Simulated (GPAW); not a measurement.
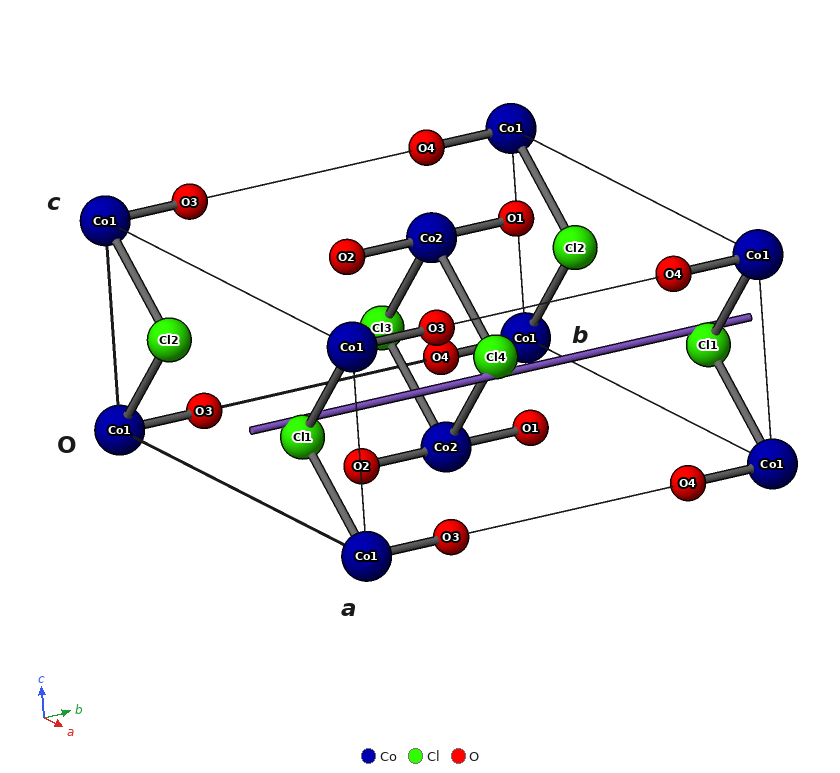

The coloured rod is the axis of a symmetry operation of the crystal. Crystal: CoCl2O2, a cell listed in the Materials Project, as set up for an electronic-structure calculation. All values are computed from the atomic coordinates in the standard setting (tolerance 0.002 Å).

a = 7.162 Å, b = 7.854 Å, c = 3.483 Å, α = 90.00°, β = 96.93°, γ = 90.00°.

```json
{"atom": "Co1", "x": "0.0000", "y": "0.0000", "z": "0.0000"}
{"atom": "Cl1", "x": "0.7655", "y": "0.0000", "z": "0.4279"}
{"atom": "Cl2", "x": "0.2345", "y": "0.0000", "z": "0.5721"}
{"atom": "O1", "x": "0.5000", "y": "0.7082", "z": "0.0000"}
{"atom": "O2", "x": "0.5000", "y": "0.2918", "z": "0.0000"}
{"atom": "Co2", "x": "0.5000", "y": "0.5000", "z": "0.0000"}
{"atom": "Cl3", "x": "0.2655", "y": "0.5000", "z": "0.4279"}
{"atom": "Cl4", "x": "0.7345", "y": "0.5000", "z": "0.5721"}
{"atom": "O3", "x": "0.0000", "y": "0.2082", "z": "0.0000"}
{"atom": "O4", "x": "0.0000", "y": "0.7918", "z": "0.0000"}
```

Take the operation x, y, z → −x+3/2, y+1/2, −z+1.

Q: What kind of operation is it, and where does it lie?

A: It is a 2₁ screw rotation with translation (0, 1/2, 0), about the line along [0 1 0] through (3/4, 1/2, 1/2).

Q: Onto which atom does it carry each atom (up to whole multiples of a, b and c)?

A: Co1 → Co2, Cl1 → Cl4, Cl2 → Cl3, O1 → O3, O2 → O4, Co2 → Co1, Cl3 → Cl2, Cl4 → Cl1, O3 → O1, O4 → O2.

Cost: the PBE single point behind this (5 atoms in its input) took 10 min on one thread of Arm Neoverse V1. The host was shared, so the time is rough.
